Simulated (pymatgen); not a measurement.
# X-ray and neutron powder patterns of Cr₇C₃

Cr₇C₃ in the orthorhombic space group Pnma, a = 4.526 Å, b = 7.010 Å and c = 12.142 Å. Both patterns were computed from this one structure by kinematic theory, for Co Kα radiation (1.7903 Å) and neutrons of 1.909 Å (nuclear scattering alone). The axis Q = 4π sin θ/λ doesn’t depend on the wavelength, so lines of the same planes stand at the same place.

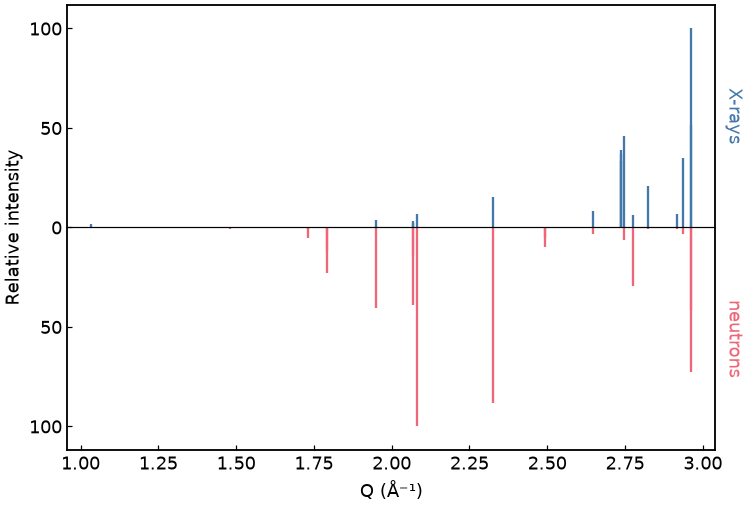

In the range that both cover, (211) (d = 2.120 Å) is the strongest line with X-rays and (103) (d = 3.017 Å) with neutrons. (103) goes from 7 % with X-rays to 100 % with neutrons. (123) goes from 46 % with X-rays to 6 % with neutrons. X-rays scatter from electrons, so Cr with 24 of them outweighs C with 6, and the atoms' scattering falls off towards high Q. Neutrons scatter from nuclei, without such a fall-off, and with scattering lengths that have nothing to do with the number of electrons: 3.6 fm for Cr and 6.6 fm for C. The X-ray pattern was computed with the atoms at rest, the neutron pattern with B factors of 1.2 to 1.3 Å². Both patterns are scaled to their strongest line in the range shown, and some weak lines are left out.

What the underlying runs cost (pymatgen, Cr7C3), all on 1 thread of Arm Neoverse N1, shared host:

| run | wall time |
| --- | --- |
| X-ray powder pattern | 2.6 s |
| neutron powder pattern | 2.7 s |
